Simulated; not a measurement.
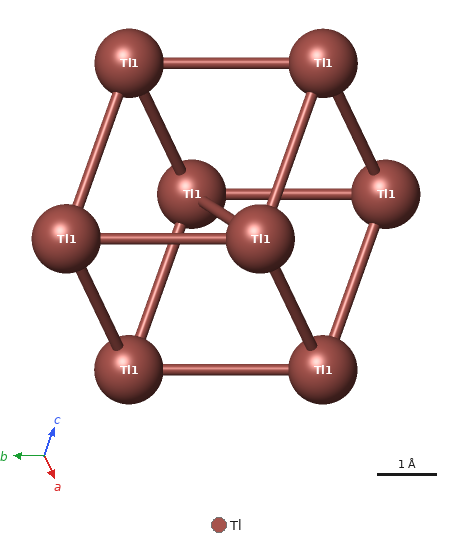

**Figure 1.** The input geometry (ball-and-stick view of the cell of the calculation, seen at an oblique angle; atoms are numbered from 1 in the order of the input).

## Run report: Tl, field-gradient calculation

Tl (R-3m, 1 atom in the cell), computed with DFT, LDA, PAW with the program's default frozen-core files, scalar-relativistic, no spin polarisation.

The structure derives from an entry of the Crystallography Open Database. It belongs to a series of runs on one base structure; here: equal xy, yz and zx shear strains of +2 %, PAW files. Figures and captions count atoms from 1; the log counts them from 0 in places.

**Input**
```yaml
crystal:
  lattice:
    - [-1.90218, 1.941, 1.941]
    - [1.941, -1.90218, 1.941]
    - [1.941, 1.941, -1.90218]
  atoms:
    - { symbol: Tl, position: [0.0, 0.0, 0.0] }
kpoints:
  mp_grid: { grid: [13, 13, 13] }
scf:
  occupations: { method: fermi_dirac, width: 0.05 }
hamiltonian:
  xc: lda
  pseudopotentials: { kind: paw }
output:
  forces: true
  stress: true
  eigenvalues: true
  efg: { contact_densities: true }
  write_density: true
  write_potential: true
  elf: true
  volumetric_format: npy
```

Run on 1 thread of Arm Neoverse V2, 24 GiB of memory available, shared host.

Launched with:
```bash
dft run input.yaml --threads 1 --pin off --max-ram 3072MiB --backend cpu --events-out ev --progress --plain --runs-dir out
```

**Log**
```
Tl: output.efg is read without spin–orbit coupling, which moves field gradients at and beside such atoms by some per cent and up to a factor of two; PAW files take it under magnetization.noncollinear and magnetization.spin_orbit
Engine: dft, aarch64-unknown-linux-gnu
Pseudopotentials: kind: paw
Pseudopotential: Tl, paw, valence charge 13, recommended cutoff 420 eV (normal), Tl.paw
Functional definition: SPW92
  exchange = slater_x
  correlation = pw_c
Crystal: 1 atoms, lattice volume = 29.242 Å³
Basis set: ecut = 420 eV, 579 PW (Γ)
Bands: 11, of which v1, the nominal top of the filled ones, is band 7 counted from 1 (6 counted from 0)
Symmetry: 12 space group operations
Space group: R-3m (ITA 166), of the structure as read, at distance tolerance 3.1e-5 Å
k-points: 231 of 2197
Non-local potential: Tl, projectors of the file, l = 0: 2, l = 1: 2, l = 2: 2, l = 3: 1
PAW form: soft (Blöchl's): semilocal exchange-correlation on the pseudo side does not see the compensation charge
PAW frozen core: Tl, regenerated for the run's functional, and the local potential with it (the file was generated under x = pbe(κ = 0.804, μ = 0.2195149727645171), c = pbe(β = 0.06672455060314922))
PAW one-centre angular grid: Tl, 590 points (default); XC on 64 Gauss nodes
Initial density: superposition of atomic densities (neutral atoms: chi_scale 0, normalization atom), corrected by the library's trained network
Initial wavefunctions: pseudopotential atomic-orbital guess
Functional: x = slater, c = lda
SCF iter   1: F=—  HF=-11146.573503 eV  |F-HF|=—  |Δ(HF+E_count)|=         —  Δρ=4.92e-3  dr2=5.69e-3  ethr=1.77e-3  ⟨swp⟩=5.8  Hψ=16582  notcnv=0
preconditioner: auto → Kerker (q_TF=auto, 2.383 Å⁻¹)  [metal: Δε(μ)=0.013 eV  Ē_g=17.424 eV  σ=0.050 eV  W_gap=0.07  n_scr=12 (ndim 8)  ℏωp=24.8 eV  f_vac=0.000  D(μ)=0.61/eV (n_scr^D=0)]
SCF iter   2: F=—  HF=-11146.571001 eV  |F-HF|=—  |Δ(HF+E_count)|=   2.50e-3  Δρ=2.07e-3  dr2=1.17e-3  ethr=4.38e-5  ⟨swp⟩=2.1  Hψ=5778  notcnv=0
SCF iter   3: F=—  HF=-11146.570529 eV  |F-HF|=—  |Δ(HF+E_count)|=   4.72e-4  Δρ=1.71e-4  dr2=3.76e-6  ethr=8.96e-6  ⟨swp⟩=2.1  Hψ=3849  notcnv=0  defer=3
SCF iter   4: F=—  HF=-11146.570527 eV  |F-HF|=—  |Δ(HF+E_count)|=   2.37e-6  Δρ=8.35e-5  dr2=2.09e-6  ethr=2.89e-8  ⟨swp⟩=2.0  Hψ=3978  notcnv=0  defer=3
SCF iter   5: F=—  HF=-11146.570527 eV  |F-HF|=—  |Δ(HF+E_count)|=   3.94e-7  Δρ=3.57e-5  dr2=3.20e-7  ethr=1.61e-8  ⟨swp⟩=2.2  Hψ=3914  notcnv=0  defer=3
SCF iter   6: F=-11146.570526 eV  HF=-11146.570526 eV  |F-HF|=1.17e-8  |Δ(HF+E_count)|=   1.19e-7  Δρ=6.33e-6  dr2=1.67e-8  ethr=7.69e-10  ⟨swp⟩=8.3  Hψ=14183  notcnv=0
SCF 1 converged in 6 iterations: F = -11146.570526 eV  dr2 = 1.67e-8
  greatest PAW one-centre occupation: 0.962 electrons in one spin orbital (limit 2), on the Tl atom at site 0 (counted from 0), in its partial waves of l = 2
SCF converged after 6 iterations
Free energy (F): -11146.570526 eV
Harris-Foulkes:  -11146.570526 eV  (|F-HF|=1.17e-8)
Internal energy: -11146.565565 eV  (E = F + TS)
E sigma→0 (E₀):  -11146.568046 eV
Entropy (-TS):   -0.004961 eV (-4.961 meV/atom)
Fermi energy:    9.670176 eV
--- Per-component energies (eV) ---
  E_band       = -0.166208
  E_kinetic    = 333.154651
  E_local      = -890.011135  (includes V_loc(G=0)·N_el)
  E_nonlocal   = 321.326157
  E_hartree    = 326.506122
  E_xc         = -228.752392
  E_vxc        = -142.858980  (∫ρ·V_xc dr)
  E_paw        = -9867.989891  (= ΣΔE_a)
  E_vpaw       = -274.792999  (= ΣTr[D̂ρ^β])
  E_aug_tail   = 0.000032  (compensation charges beyond the density's cutoff)
  E_ewald      = -1140.657549
  E_core_change = -0.141561  (= ΣΔE_core)
  E_smearing   = -0.004961  (= −TS)
  E_closure    = -0.000000  (closes the sum)
  Σ components = -11146.570526   (vs F -11146.570526, Δ=0.00e0)
--- Forces (eV/Å), atoms counted from 1 ---
  atom   1  Tl    -0.00000000     0.00000000    -0.00000000
  max |Σ_I F_I| component: 1.05e-30 eV/Å
--- Stress (GPa, compression-positive) ---
       -2.459626      -0.182167      -0.182167
       -0.182167      -2.459626      -0.182167
       -0.182167      -0.182167      -2.459626
  P = ⅓ Tr σ = -2.4596 GPa (-24.596 kbar)
--- PAW observables at the nuclei: V_zz in 10²¹ V/m², potentials from the cell's mean, atoms counted from 1 ---
  atom   1  Tl V_zz =    +2.764870   η = 0.0000   by run symmetry: allowed
            electrostatic potential = -17135.108371 V   contact ρ = 15225307.722550 e/Å³
--- Band table (eV; the first three rows and the last of 231) ---
  k-point 0: bands = ["-1.8849", "-1.8849", "-1.8014", "-1.4360", "-1.4360", "-0.2293", "19.8297", "20.3170", "20.3170", "22.0035", "22.0035"]
  k-point 1: bands = ["-1.8943", "-1.8694", "-1.7774", "-1.4453", "-1.4356", "-0.0997", "18.5722", "19.7100", "19.9984", "21.5997", "21.9501"]
  k-point 2: bands = ["-1.9206", "-1.8535", "-1.6929", "-1.4670", "-1.4345", "0.2970", "16.0818", "18.6989", "19.2319", "20.9968", "21.7018"]
  k-point 230: bands = ["-2.0414", "-2.0334", "-1.2903", "-1.2245", "-1.2204", "7.6316", "11.1116", "11.1224", "11.3112", "16.2534", "16.5960"]
```

**File rho_z.tsv**
```
# z_ang	rho[e/angstrom^3]
# format = dft-planar-average/11
# lattice	-1.902180000	1.941000000	1.941000000
# lattice	1.941000000	-1.902180000	1.941000000
# lattice	1.941000000	1.941000000	-1.902180000
# sites	1
# site	81	0.000000000	0.000000000	0.000000000
0.000000	9.944990e-1
0.139152	9.594421e-1
0.278304	8.647534e-1
0.417456	7.345968e-1
0.556608	5.936079e-1
0.695760	4.601026e-1
0.834912	3.459815e-1
0.974064	2.570580e-1
1.113216	1.928818e-1
1.252368	1.492497e-1
1.391520	1.217624e-1
1.530672	1.069464e-1
1.669824	1.023185e-1
1.808976	1.069464e-1
1.948128	1.217624e-1
2.087280	1.492497e-1
2.226432	1.928818e-1
2.365584	2.570580e-1
2.504736	3.459815e-1
2.643888	4.601026e-1
2.783040	5.936079e-1
2.922192	7.345968e-1
3.061344	8.647534e-1
3.200496	9.594421e-1
```

**File v_z.tsv**
```
# z_ang	v_es[eV]	v_tot[eV]
# format = dft-planar-average/11
# xc	lda
# density_cutoff_ev	1680
# datasets	Tl=:simpson_from_first_knot:soft:shift=-2159414
# lattice	-1.902180000	1.941000000	1.941000000
# lattice	1.941000000	-1.902180000	1.941000000
# lattice	1.941000000	1.941000000	-1.902180000
# sites	1
# site	81	0.000000000	0.000000000	0.000000000
0.000000	-1.815570e0	-1.498960e1
0.139152	-1.641791e0	-1.472426e1
0.278304	-1.102318e0	-1.390814e1
0.417456	-1.572981e-1	-1.250567e1
0.556608	1.225374e0	-1.051272e1
0.695760	3.028982e0	-8.001674e0
0.834912	5.131409e0	-5.164733e0
0.974064	7.253859e0	-2.345470e0
1.113216	9.027739e0	4.141590e-2
1.252368	1.022743e1	1.740429e0
1.391520	1.093421e1	2.812277e0
1.530672	1.131854e1	3.416846e0
1.669824	1.144159e1	3.613228e0
1.808976	1.131854e1	3.416846e0
1.948128	1.093421e1	2.812277e0
2.087280	1.022743e1	1.740429e0
2.226432	9.027739e0	4.141590e-2
2.365584	7.253859e0	-2.345470e0
2.504736	5.131409e0	-5.164733e0
2.643888	3.028982e0	-8.001674e0
2.783040	1.225374e0	-1.051272e1
2.922192	-1.572981e-1	-1.250567e1
3.061344	-1.102318e0	-1.390814e1
3.200496	-1.641791e0	-1.472426e1
```

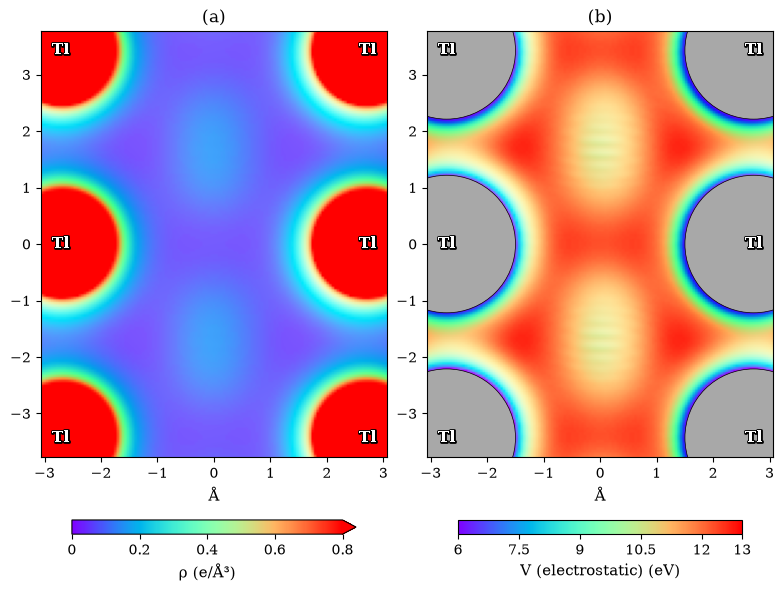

**Figure 2.** (a) valence electron density; (b) electrostatic potential (local pseudopotential plus Hartree) felt by an electron on the (100) plane of the conventional cell. Grey discs, where drawn, cover atomic cores. Atoms in the plane: Tl. Tl–Tl (3.43 Å): the density is about 0.12 e/Å³ at the midpoint. Away from the nuclei the density in this plane falls to 0.06 e/Å³ at its lowest. Outside the cores the potential energy rises away from the atoms and is highest about 2.2 Å from the nearest atoms; outside the discs it spans about 7 eV, and its zero is arbitrary. The fields are those of the smooth PAW valence density.

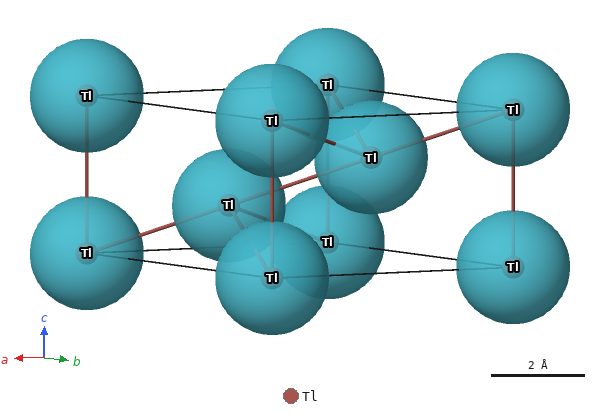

**Figure 3.** Isosurface of the valence electron density at 0.3 e/Å³ (cyan), seen at an oblique angle. Sticks mark near contacts. The outline is the cell set on symmetry axes. At this value the density breaks into separate islands; it holds about 80 % of the electrons treated as valence (semicore included). It is pinched off along the Tl–Tl (3.34 Å) and Tl–Tl (3.43 Å) contacts. On the grid the lowest density along these lines, outside the cores, is 0.13 e/Å³ (Tl–Tl, 3.34 Å) and 0.12 e/Å³ (Tl–Tl, 3.43 Å).

**Summary**

| quantity | value |
| --- | --- |
| outcome | converged |
| space group (tolerance 0.01 Å) | R-3m (166) |
| electrons treated | 13 |
| free energy | −11146.5705 eV |
| Fermi energy | 9.670 eV |
| pressure | −2.46 GPa |
| field gradient V_zz (10²¹ V/m²) | Tl 2.76 |
| largest force (length of the vector) | under 0.001 eV/Å |
| wall time | 5.3 s |
| peak memory | 0.39 GiB |

**Remarks**

The program warns: the field gradients leave out spin–orbit coupling. Spin–orbit coupling is left out, which matters for Tl.
